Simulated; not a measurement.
# Preparing CdS (P6_3mc) as a host crystal

Before any defect goes in: CdS (P6_3mc) at rest, and how it screens a charge.

Method: plane-wave PAW DFT, r2SCAN; relaxation of the host's cell and atoms; PAW set soft_1, in the first sound run; inputs show where later runs differ.

## Step 1: The structure

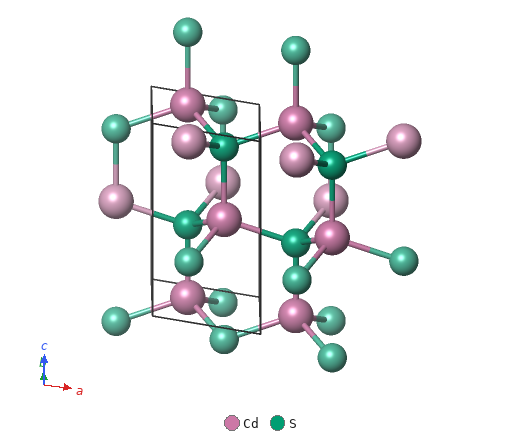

Start, viewed from a free direction; cadmium pink, sulfur teal. 2×1×1 cells are drawn. Some periodic images of atoms are drawn too.

## Step 2: Host cell relaxation

Cell and atoms are relaxed together, until forces and stress fall under their thresholds.

cell/input.yaml reads:

```yaml
crystal:
  lattice:
    - [4.1688381, 0.0, 0.0]
    - [-2.084419, 3.6103197, 0.0]
    - [0.0, 0.0, 6.7796174]
  atoms:
    - { symbol: Cd, position: [0.66666667, 0.33333333, 0.50022437] }
    - { symbol: Cd, position: [0.33333333, 0.66666667, 0.00022437] }
    - { symbol: S, position: [0.66666667, 0.33333333, 0.87677563] }
    - { symbol: S, position: [0.33333333, 0.66666667, 0.37677563] }
basis:
  ecutwfc: 500
  xc_grid: 2
hamiltonian:
  xc: r2scan
  pseudopotentials: { kind: paw, paw: { folder: soft_1 } }
kpoints:
  mp_grid: { grid: [8, 8, 4] }
scf:
  occupations: { method: fixed }
  max_iter: 100
relax:
  f_tol: 0.005
  max_steps: 60
  cell: {}
output:
  forces: true
  stress: true
checkpoint:
  write: "../cell.run"
  compress: false
  write_wavefunctions: false
  write_every: 100000
```

Launch:

```sh
> dft run input.yaml --threads 10 --pin off --max-ram 37683MiB --backend cpu --events-out ev --progress --plain --runs-dir out
```

Numbers of over 12 decimals in the logs are rounded to 6 here.

The program printed:

```text
[... repeated set-up lines and file paths are left out, and long positions are rounded to six places ...]
Engine: dft, x86_64-unknown-linux-gnu
Pseudopotentials: kind: paw
Pseudopotential: Cd, paw, valence charge 20, recommended cutoff 500 eV (meta_gga), soft_1/Cd.paw
Pseudopotential: S, paw, valence charge 6, recommended cutoff 500 eV (meta_gga), soft_1/S.paw
Functional definition: r2SCAN
  parameter k0 = 0.174
  parameter k1 = 0.065
  parameter a1 = 4.9479
  exchange = r2scan_x(k0 = k0, k1 = k1, a1 = a1)
  correlation = r2scan_c
Crystal: 4 atoms, lattice volume = 102.039 Å³
Basis set: ecut = 500 eV, 2611 PW (Γ), exchange–correlation on 64×64×100 points (8 copies of the dense FFT grid, shifted against one another)
Bands: 32, of which v1, the nominal top of the filled ones, is band 26 counted from 1 (25 counted from 0)
Symmetry: 12 space group operations
Space group: P63mc (ITA 186), of the structure as read, at distance tolerance 4.7e-5 Å
k-points: 30 of 256 (time reversal used)
Non-local potential: Cd, projectors of the file, l = 0: 3, l = 1: 2, l = 2: 2, l = 3: 1
Non-local potential: S, projectors of the file, l = 0: 2, l = 1: 2, l = 2: 1
PAW form: soft (Blöchl's): semilocal exchange-correlation on the pseudo side does not see the compensation charge
PAW frozen core: Cd, regenerated for the run's functional (the file was generated under x = pbe(κ = 0.804, μ = 0.219515), c = pbe(β = 0.066725))
PAW frozen core: S, regenerated for the run's functional (the file was generated under x = pbe(κ = 0.804, μ = 0.219515), c = pbe(β = 0.066725))
PAW one-centre angular grid: Cd, 590 points (default); XC on 160 Gauss nodes
PAW one-centre angular grid: S, 302 points (default); XC on 160 Gauss nodes
Initial density: superposition of atomic densities (chi_scale 0.1, normalization cell, long waves kept (reshape's long-wave potential 0.00 eV rms))
Initial wavefunctions: pseudopotential atomic-orbital guess
Functional: x = r2scan, c = r2scan; τ floored in thin density (d = 2e-4 eV/Å³)
iter 1 solved again at ethr=1.51e-3 eV; its pass at ethr=3.10e-3 eV (dr2=7.86e-1 eV) is discarded
SCF iter   1: F=—  HF=-18351.326516 eV  |F-HF|=—  |Δ(HF+E_count)|=         —  Δρ=3.12e-2  dr2=7.79e-1  dr2_τ=3.23e-2  ethr=1.51e-3  ⟨swp⟩=1.0  Hψ=4586  notcnv=0  defer=76
preconditioner: auto → Resta (q_TF=auto, 2.438 Å⁻¹)  ε∞=4.1  [insulator: Δε(μ)=1.699 eV  Ē_g=12.473 eV  n_scr=22 (ndim 8)  ℏωp=22.1 eV  f_vac=0.079  ε∞_Penn≈4.1]
SCF iter   2: F=—  HF=-18351.300829 eV  |F-HF|=—  |Δ(HF+E_count)|=   2.57e-2  Δρ=1.57e-2  dr2=1.98e-1  dr2_τ=1.80e-2  ethr=1.50e-3  ⟨swp⟩=3.0  Hψ=1748  notcnv=0  defer=120
SCF iter   3: F=—  HF=-18351.346891 eV  |F-HF|=—  |Δ(HF+E_count)|=   4.61e-2  Δρ=4.88e-3  dr2=2.14e-2  dr2_τ=4.58e-4  ethr=3.81e-4  ⟨swp⟩=2.0  Hψ=1309  notcnv=0  defer=90
automatic band count: iteration 3 solves 31 bands in place of 32: the levels show a gap, and the empty bands left out lie too high to hold charge; the band table lists the bands solved (type scf.n_extra_bands for more)
SCF iter   4: F=—  HF=-18351.349840 eV  |F-HF|=—  |Δ(HF+E_count)|=   2.95e-3  Δρ=8.90e-4  dr2=8.71e-4  dr2_τ=5.54e-5  ethr=4.11e-5  ⟨swp⟩=2.7  Hψ=1523  notcnv=0  defer=60
automatic band count: iteration 4 solves 30 bands in place of 31: the levels show a gap, and the empty bands left out lie too high to hold charge; the band table lists the bands solved (type scf.n_extra_bands for more)
SCF iter   5: F=—  HF=-18351.350334 eV  |F-HF|=—  |Δ(HF+E_count)|=   4.94e-4  Δρ=2.78e-4  dr2=9.00e-5  dr2_τ=5.24e-6  ethr=1.67e-6  ⟨swp⟩=2.1  Hψ=1485  notcnv=0  defer=60
SCF iter   6: F=—  HF=-18351.350410 eV  |F-HF|=—  |Δ(HF+E_count)|=   7.59e-5  Δρ=4.75e-5  dr2=2.86e-6  dr2_τ=1.01e-7  ethr=1.73e-7  ⟨swp⟩=2.6  Hψ=1426  notcnv=0  defer=57
SCF iter   7: F=—  HF=-18351.350413 eV  |F-HF|=—  |Δ(HF+E_count)|=   2.51e-6  Δρ=9.93e-6  dr2=1.01e-7  dr2_τ=2.76e-9  ethr=5.50e-9  ⟨swp⟩=2.2  Hψ=1392  notcnv=0  defer=57
SCF iter   8: F=-18351.350413 eV  HF=-18351.350413 eV  |F-HF|=5.97e-10  |Δ(HF+E_count)|=   8.66e-8  Δρ=1.91e-6  dr2=4.00e-9  dr2_τ=2.59e-10  ethr=1.92e-10  ⟨swp⟩=4.9  Hψ=3309  notcnv=0
SCF 1 converged in 8 iterations: F = -18351.350413 eV  dr2 = 4.00e-9
  greatest PAW one-centre occupation: 1.002 electrons in one spin orbital (limit 2), on the Cd atom at site 1 (counted from 0), in its partial waves of l = 0
relax step   1: F+E_penalty+E_count = -18351.35041303 eV  Δ(F+E_penalty+E_count) = +0.000e0 eV  max|allowed force component| = 6.350e-3 eV/Å  Δτ_max = 0.0000 Å  P = -0.224 GPa  Ω = 102.039 Å³  (8 SCF iters, dr2 threshold 1.00e-7 eV, accepted)
[... the SCF cycles and remarks between the steps are left out from here to the last step ...]
relax step   2: F+E_penalty+E_count = -18351.35085433 eV  Δ(F+E_penalty+E_count) = -4.413e-4 eV  max|allowed force component| = 3.066e-3 eV/Å  Δτ_max = 0.0008 Å  P = +0.026 GPa  Ω = 101.615 Å³  energy of the carried Pulay correction = +1.647e-4 eV  (6 SCF iters, dr2 threshold 1.26e-7 eV, accepted)
Initial wavefunctions: pseudopotential atomic-orbital guess (no wavefunctions were taken with the density)
iter 1 solved again at ethr=4.09e-7 eV; its pass at ethr=3.10e-3 eV (dr2=2.13e-4 eV) is discarded
SCF iter   1: F=—  HF=-18351.350665 eV  |F-HF|=—  |Δ(HF+E_count)|=         —  Δρ=1.13e-5  dr2=3.73e-8  dr2_τ=1.11e-7  ethr=4.09e-7  ⟨swp⟩=4.0  Hψ=6141  notcnv=0  defer=120
eigensolver tolerance schedule: the retry pair's looser diagonalisation over-reported the residual by 5705.42 of it (diagonalisation noise at 3.04 of the residual, at the tolerance the schedule requests for it); [...]
SCF iter   2: F=—  HF=-18351.350688 eV  |F-HF|=—  |Δ(HF+E_count)|=   2.36e-5  Δρ=6.00e-6  dr2=1.54e-8  dr2_τ=1.49e-9  ethr=7.16e-11  ⟨swp⟩=3.5  Hψ=2196  notcnv=0  defer=117
SCF iter   3: F=—  HF=-18351.350688 eV  |F-HF|=—  |Δ(HF+E_count)|=   2.64e-9  Δρ=8.76e-7  dr2=9.29e-10  dr2_τ=2.66e-10  ethr=2.96e-11  ⟨swp⟩=2.0  Hψ=1446  notcnv=0  defer=117
SCF iter   4: F=—  HF=-18351.350688 eV  |F-HF|=—  |Δ(HF+E_count)|=  2.18e-11  Δρ=3.28e-7  dr2=1.27e-10  dr2_τ=1.00e-11  ethr=1.79e-12  ⟨swp⟩=2.0  Hψ=1447  notcnv=0  defer=117
SCF iter   5: F=-18351.350688 eV  HF=-18351.350688 eV  |F-HF|=7.28e-12  |Δ(HF+E_count)|=  8.37e-11  Δρ=1.08e-7  dr2=1.97e-11  dr2_τ=4.45e-13  ethr=1.00e-12  ⟨swp⟩=4.6  Hψ=3211  notcnv=0
SCF 3 converged in 5 iterations: F = -18351.350688 eV  dr2 = 1.97e-11
relax step   3: F+E_penalty+E_count = -18351.35068850 eV  Δ(F+E_penalty+E_count) = +1.658e-4 eV  max|allowed force component| = 3.066e-3 eV/Å  Δτ_max = 0.0000 Å  P = +0.026 GPa  Ω = 101.615 Å³  stress off target by 3.21e-2 GPa  SCF on the basis re-selected at this cell (its energy is not comparable with the rows above)  (5 SCF iters)
basis re-selected at this cell: Δ(F+E_penalty+E_count) = +1.658e-4 eV, ΔP = -0.000 GPa vs the last step (what re-selecting the basis moved, of the pressure what is left beyond the Pulay correction that the steps carried, after the strain that the cell walked [...]
SCF converged after 5 iterations
Free energy (F): -18351.350688 eV
Harris-Foulkes:  -18351.350688 eV  (|F-HF|=7.28e-12)
Internal energy: -18351.350688 eV  (E = F + TS)
E sigma→0 (E₀):  -18351.350688 eV
Fermi energy:    6.310363 eV
--- Per-component energies (eV) ---
  E_band       = -1081.476266
  E_kinetic    = 1091.378477
  E_local      = -8163.551154  (includes V_loc(G=0)·N_el)
  E_nonlocal   = 311.749095
  E_hartree    = 3715.455540
  E_xc         = -464.763345
  E_vxc        = -610.838856  (∫ρ·V_xc dr)
  E_paw        = -9477.937169  (= ΣΔE_a)
  E_vpaw       = -1179.251744  (= ΣTr[D̂ρ^β])
  E_aug_tail   = 0.000017  (compensation charges beyond the density's cutoff)
  E_vtau       = 38.127088  (kinetic-family band-sum trace: ∫τ·v_τ [+ j·A + Jᵃ·Aᵃ] dr)
  E_ewald      = -5362.333087
  E_core_change = -1.349063  (= ΣΔE_core)
  E_smearing   = -0.000000  (= −TS)
  E_closure    = 0.000000  (closes the sum)
  Σ components = -18351.350688   (vs F -18351.350688, Δ=0.00e0)
--- Forces (eV/Å), atoms counted from 1 ---
  atom   1  Cd     0.00000000    -0.00000000    -0.00382440
  atom   2  Cd    -0.00000000     0.00000000    -0.00382440
  atom   3  S      0.00000000    -0.00000000     0.00230704
  atom   4  S     -0.00000000     0.00000000     0.00230704
  max |Σ_I F_I| component: 3.03e-3 eV/Å
--- Stress (GPa, compression-positive) ---
        0.022416       0.000000       0.000000
        0.000000       0.022416       0.000000
        0.000000       0.000000       0.032087
  P = ⅓ Tr σ = 0.0256 GPa (0.256 kbar)
--- Relaxed structure (2 steps of the walk, 2 accepted, 1 SCFs on fresh bases) ---
  F+E_penalty+E_count = -18351.35068850 eV   max|allowed force component| = 3.066e-3 eV/Å   (the final SCF, on the basis selected at the relaxed cell)
  cell:  # Å, volume = 101.6151 Å³
    - [4.163892, -2.8833264533476824e-8, 0]
    - [-2.081946, 3.606036, 0]
    - [0, 0, 6.767507]
  atoms:
    - { symbol: Cd, position: [0.666667, 0.333333, 0.500105] }
    - { symbol: Cd, position: [0.333333, 0.666667, 0.000105] }
    - { symbol: S, position: [0.666667, 0.333333, 0.876895] }
    - { symbol: S, position: [0.333333, 0.666667, 0.376895] }
```

Elapsed: 3.8 s, on 10 threads of AMD EPYC 7R13 (Zen 3), shared host; peak memory 0.62 GiB; 33 s of CPU time.

Relaxation path:

```
step  energy less that of the first step (eV)  largest force component (eV/Å)  pressure (GPa)  volume (Å³)
   1                                   0.0000                          0.0063           -0.22       102.04
   2                                  -0.0004                          0.0031            0.03       101.62
  3*                                  -0.0003                          0.0031            0.03       101.62
```

Relaxation steps marked * repeat the geometry before them on a plane-wave basis chosen anew for their cell, so energy and pressure can jump there.

The run keeps the 12 symmetry operations that it works with, so distortions that break them were not tested.

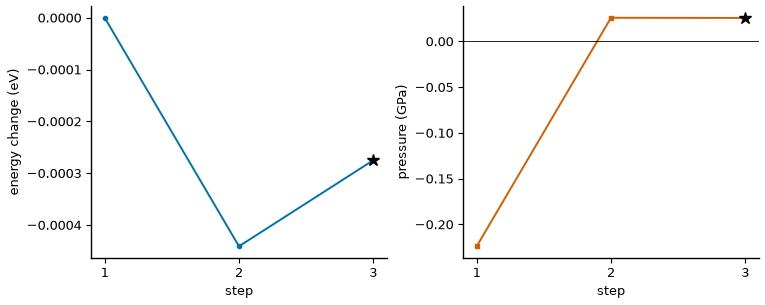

Energy and pressure along the relaxation. Stars mark steps on a basis chosen anew.

| conventional cell, symmetrised | before | after | change |
| --- | --- | --- | --- |
| a (Å) | 4.169 | 4.164 | -0.1 % |
| b (Å) | 4.169 | 4.164 | -0.1 % |
| c (Å) | 6.780 | 6.768 | -0.2 % |
| volume (Å³/atom) | 25.51 | 25.40 | -0.4 % |

This step gave:

| Item | Value |
| --- | --- |
| pressure | 0.02564 GPa |

The cell shrank by 0.4 % in volume.

## Step 3: Dielectric tensors of the host

The response to a uniform electric field gives the electronic dielectric tensor.

This step: plane-wave PAW DFPT, PBEsol; dielectric tensors, Born charges and zone-centre modes of the host; PAW set soft_1.

eps/input.yaml reads:

```yaml
crystal:
  lattice:
    - [4.1638921076, -2.88e-08, 0.0]
    - [-2.0819460288, 3.6060363582, 0.0]
    - [0.0, 0.0, 6.7675065825]
  atoms:
    - { symbol: Cd, position: [0.6666666667, 0.3333333333, 0.5001052306] }
    - { symbol: Cd, position: [0.3333333333, 0.6666666667, 0.0001052306] }
    - { symbol: S, position: [0.6666666667, 0.3333333333, 0.8768947694] }
    - { symbol: S, position: [0.3333333333, 0.6666666667, 0.3768947694] }
basis:
  ecutwfc: 420
hamiltonian:
  xc: pbesol
  pseudopotentials: { kind: paw, paw: { folder: soft_1 }, xc_functional: pbe }
kpoints:
  mp_grid: { grid: [7, 7, 4] }
scf:
  occupations: { method: fixed }
  max_iter: 100
phonons:
  method: dfpt
  dielectric: true
  rigid_motions: translations
```

The program printed:

```text
[...]
Crystal: 4 atoms, lattice volume = 101.615 Å³
Basis set: ecut = 420 eV, 1985 PW (Γ), exchange–correlation on 60×60×96 points (8 copies of the dense FFT grid, shifted against one another)
Bands: 32, of which v1, the nominal top of the filled ones, is band 26 counted from 1 (25 counted from 0)
Symmetry: 12 space group operations
k-points: 60 of 196 (irreducible under 2 space group operations, time reversal used)
[...]
SCF iter   1: F=—  HF=-18140.678970 eV  |F-HF|=—  |Δ(HF+E_count)|=         —  Δρ=2.53e-2  dr2=4.98e-1  ethr=3.10e-3  ⟨swp⟩=5.0  Hψ=6750  notcnv=0  defer=238
[...]
SCF iter  10: F=-18140.570082 eV  HF=-18140.570082 eV  |F-HF|=4.00e-11  |Δ(HF+E_count)|=  7.75e-10  Δρ=1.28e-7  dr2=1.63e-11  ethr=1.00e-12  ⟨swp⟩=15.0  Hψ=13452  notcnv=0
SCF 1 converged in 10 iterations: F = -18140.570082 eV  dr2 = 1.63e-11
[...]
NSCF: frozen V_eff on 6 k-points
DFPT response loops at Γ: preconditioner auto → Resta (q_TF=auto, 2.440 Å⁻¹)  ε∞=7.6 (no band partly filled); β = 1.00, the filter's whole step (`scf.mixing.beta` (0.50) is not read by the response loops at its default; [...]
── the response to a field inside a basis, on 10×10×6 k-points: an SCF that follows is theirs, and a resumed run solves both again ──
Bands: 27, of which v1, the nominal top of the filled ones, is band 26 counted from 1 (25 counted from 0)
k-points: 90
[...]
Eigensolver: Dense (90 Hₖ)
SCF iter   1: F=—  HF=-18140.553062 eV  |F-HF|=—  |Δ(HF+E_count)|=         —  Δρ=1.45e-4  dr2=5.15e-6  ethr=1.00e-1
[...]
SCF iter   4: F=-18140.553066 eV  HF=-18140.553066 eV  |F-HF|=3.11e-8  |Δ(HF+E_count)|=   3.51e-8  Δρ=4.04e-6  dr2=3.16e-8  ethr=3.03e-10
SCF 1 converged in 4 iterations: F = -18140.553066 eV  dr2 = 3.16e-8
[...]
WARN: field response: ε∞ stands inside a basis, on 10×10×6 points; [...]
SCF converged after 10 iterations
Free energy (F): -18140.570082 eV
[...]
Internal energy: -18140.570082 eV  (E = F + TS)
E sigma→0 (E₀):  -18140.570082 eV
Fermi energy:    6.469002 eV
[...]
--- Band table (eV; the first three rows and the last of 60) ---
[...]
[... further k-points left out ...]
--- Phonons (Γ-DFPT): 4 representative perturbations + reference, on 60 of 196 k-points (Σ response iterations 13) ---
  k mesh reduced under 2 symmetry operations, with k and −k counted as one. Each operation leaves every solved perturbation unchanged. A smaller set is not considered because the run solves the response to a homogeneous field
  ASR residual: 4.754e-5 → 0.000e0 eV/Å²; symmetrization residual: 4.407e-6 eV/Å²
  ASR residual per site (eV/Å²): 4.75e-5 4.75e-5 3.71e-5 3.71e-5
  Γ frequencies (cm⁻¹): 0.00 0.00 0.00 44.57 44.57 129.67 216.93 224.47 224.47 236.52 236.52 283.76
  ε∞ (high-frequency dielectric tensor):
        6.285693     0.000000    -0.000000
        0.000000     6.285693     0.000000
        0.000000     0.000000     6.378701
  ε⁰ (static dielectric tensor: ions relaxed, cell fixed):
        9.815848     0.000000     0.000000
        0.000000     9.815848     0.000000
        0.000000     0.000000    10.485711
  ε⁰ − ε∞ (ionic part):
        3.530154     0.000000     0.000000
        0.000000     3.530154     0.000000
        0.000000     0.000000     4.107009
  softest optical mode at Γ: 44.57 cm⁻¹; the repairs (sum rule, projections) moved no ω² at Γ by more than (0.87 cm⁻¹)²
  Born effective charges Z* (e; rows j = field, columns β = displacement):
    site 0:
         2.14043   -0.00000    0.00000
        -0.00000    2.14043    0.00000
         0.00000    0.00000    2.23114
    site 1:
         2.14043   -0.00000   -0.00000
         0.00000    2.14043   -0.00000
        -0.00000   -0.00000    2.23114
    site 2:
        -2.14043    0.00000    0.00000
         0.00000   -2.14043   -0.00000
        -0.00000    0.00000   -2.23114
    site 3:
        -2.14043    0.00000    0.00000
        -0.00000   -2.14043   -0.00000
         0.00000   -0.00000   -2.23114
  Z* charge neutrality: 4.620e-3 e pre-enforcement
  solved inside a basis spanned on kpoints, on 10×10×6 k-points transformed towards the longest dipole: ε∞ is read to err by 2.5e-2, Z* by 2.3e-2 e (field_mesh: kpoints solves on kpoints); Z* is corrected for what the basis lacks
  optical modes at Γ without the LO–TO term, one row a degenerate level:
      ω (cm⁻¹)  modes    IR ((D/Å)²/amu)
         44.57      2             0.0000
        129.67      1             0.0000
        216.93      1             9.2077
        224.47      2            16.9484
        236.52      2             0.0000
        283.76      1             0.0000
  optical modes at Γ + LO–TO along q̂ = [1.0000, 0.0000, 0.0000]:
      ω (cm⁻¹)  modes    IR ((D/Å)²/amu)
         44.57      2             0.0000
        129.67      1             0.0000
        216.93      1             9.2077
        224.47      1             8.4742
        236.52      2             0.0000
        280.51      1             8.4742
        283.76      1             0.0000
  optical modes at Γ + LO–TO along q̂ = [0.0000, 1.0000, 0.0000]:
      ω (cm⁻¹)  modes    IR ((D/Å)²/amu)
         44.57      2             0.0000
        129.67      1             0.0000
        216.93      1             9.2077
        224.47      1             8.4742
        236.52      2             0.0000
        280.51      1             8.4742
        283.76      1             0.0000
  optical modes at Γ + LO–TO along q̂ = [0.0000, 0.0000, 1.0000]:
      ω (cm⁻¹)  modes    IR ((D/Å)²/amu)
         44.57      2             0.0000
        129.67      1             0.0000
        224.47      2            16.9484
        236.52      2             0.0000
        278.13      1             9.2077
        283.76      1             0.0000
```

The job ended after 21 s (10 threads; peak memory 1.2 GiB; 3 min of CPU time).

In the SCF lines HF is the Harris–Foulkes energy and dr2 the Hartree energy of the density residual, in eV; the loop may stop once dr2 is under the threshold and the program's other checks hold. Hψ counts applications of the Hamiltonian.

Electronic dielectric tensor:

```
6.29 0.00 0.00
0.00 6.29 0.00
0.00 0.00 6.38
```

Static dielectric tensor:

```
 9.82  0.00  0.00
 0.00  9.82  0.00
 0.00  0.00 10.49
```

The principal values of the electronic dielectric tensor are 6.29, 6.29 and 6.38. The principal values of the static dielectric tensor are 9.82, 9.82 and 10.49.

## Step 4: Primitive cell on a dense mesh

A dense mesh gives the host's converged energy, against which the supercell's sampling is tested.

This step: plane-wave PAW DFT, r2SCAN; single point of the host's primitive cell on a dense mesh; PAW set soft_1.

dense/input.yaml reads:

```yaml
crystal:
  lattice:
    - [4.1638921076, -2.88e-08, 0.0]
    - [-2.0819460288, 3.6060363582, 0.0]
    - [0.0, 0.0, 6.7675065825]
  atoms:
    - { symbol: Cd, position: [0.6666666667, 0.3333333333, 0.5001052306] }
    - { symbol: Cd, position: [0.3333333333, 0.6666666667, 0.0001052306] }
    - { symbol: S, position: [0.6666666667, 0.3333333333, 0.8768947694] }
    - { symbol: S, position: [0.3333333333, 0.6666666667, 0.3768947694] }
basis:
  ecutwfc: 500
  xc_grid: 2
hamiltonian:
  xc: r2scan
  pseudopotentials: { kind: paw, paw: { folder: soft_1 } }
kpoints:
  mp_grid: { grid: [8, 8, 4] }
scf:
  occupations: { method: fermi_dirac, width: 0.01 }
  max_iter: 80
```

The program printed:

```text
[...]
Crystal: 4 atoms, lattice volume = 101.615 Å³
Basis set: ecut = 500 eV, 2575 PW (Γ), exchange–correlation on 64×64×100 points (8 copies of the dense FFT grid, shifted against one another)
Bands: 30, of which v1, the nominal top of the filled ones, is band 26 counted from 1 (25 counted from 0)
Symmetry: 12 space group operations
[...]
k-points: 30 of 256 (time reversal used)
[...]
SCF iter   8: F=-18351.350688 eV  HF=-18351.350688 eV  |F-HF|=4.80e-10  |Δ(HF+E_count)|=   1.06e-7  Δρ=2.46e-6  dr2=6.43e-9  dr2_τ=2.96e-10  ethr=1.95e-10  ⟨swp⟩=3.0  Hψ=2146  notcnv=0
SCF 1 converged in 8 iterations: F = -18351.350688 eV  dr2 = 6.43e-9
[...]
SCF converged after 8 iterations
Free energy (F): -18351.350688 eV
[...]
Internal energy: -18351.350688 eV  (E = F + TS)
E sigma→0 (E₀):  -18351.350688 eV
Fermi energy:    7.127723 eV
[...]
```

Wall time 1.4 s (10 threads); peak memory 0.56 GiB.

(Continued in part 2 of 3.)

[Logs are printed without paths, hosts, clocks, repeated set-up lines and the standing remarks that a program may print on its own settings, such as how far it seeks lower states.]

[Hosts, paths, dates, database ids (printed as entryN), source tags and the programs' standing remarks are cut or masked in the printed files.]

[Runs of the host that timed out are not shown.]

[For some hosts the program warned that the k-mesh of the response run may be too coarse for force constants and the static dielectric constant; such warnings are not always shown.]
